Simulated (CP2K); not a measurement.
```yaml
crystal:
  lattice:
    - [2.76600, 0.00000, 0.00000]
    - [0.11745, 3.32993, 0.00000]
    - [0.00000, 0.00000, 24.96961]
  atoms:
    - { symbol: Ga, position: [0.50000, 0.25000, 0.30037] }
    - { symbol: Ga, position: [0.00000, 0.75000, 0.37712] }
    - { symbol: Ga, position: [0.00000, 0.25000, 0.46162] }
    - { symbol: Ga, position: [0.50000, 0.75000, 0.53838] }
    - { symbol: Ga, position: [0.50000, 0.25000, 0.62288] }
    - { symbol: Ga, position: [0.00000, 0.75000, 0.69963] }
```

Not relaxed (largest force 1.0 eV/Å).

Level of theory: Kohn-Sham DFT of a periodic cell, PBE, GTH-PBE with UZH-TZVP basis in CP2K.

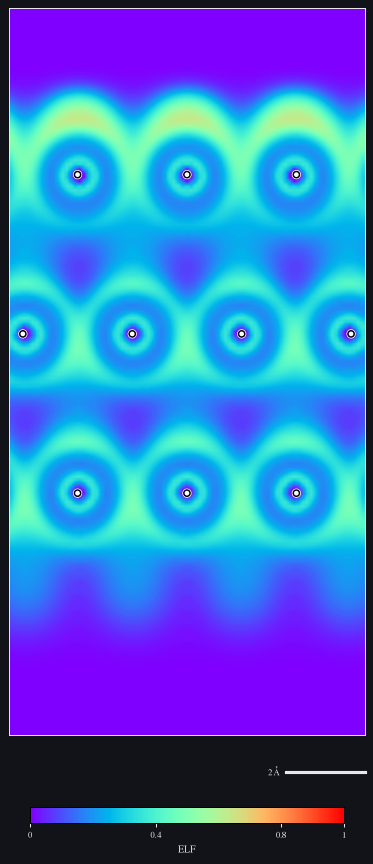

Ga (slab). ELF on the (010) plane of the calculation cell, a cut from vacuum to vacuum. Circles mark the nuclei in the plane (Ga).

In a pseudopotential calculation such maps are meaningful between the atoms, not at the nuclei.

Read the bonding off the picture.

- Atoms in the plane: Ga.
- Ga–Ga (2.77 Å): the ELF is about 0.45 at the midpoint.

The CP2K run behind this took 1.8 min on 2 MPI ranks of Arm Neoverse V2. Command: `OMP_NUM_THREADS=1 mpirun -n 2 cp2k.psmp -i ga_workfunction.inp -o ga_workfunction.out`. The host was shared with other jobs.
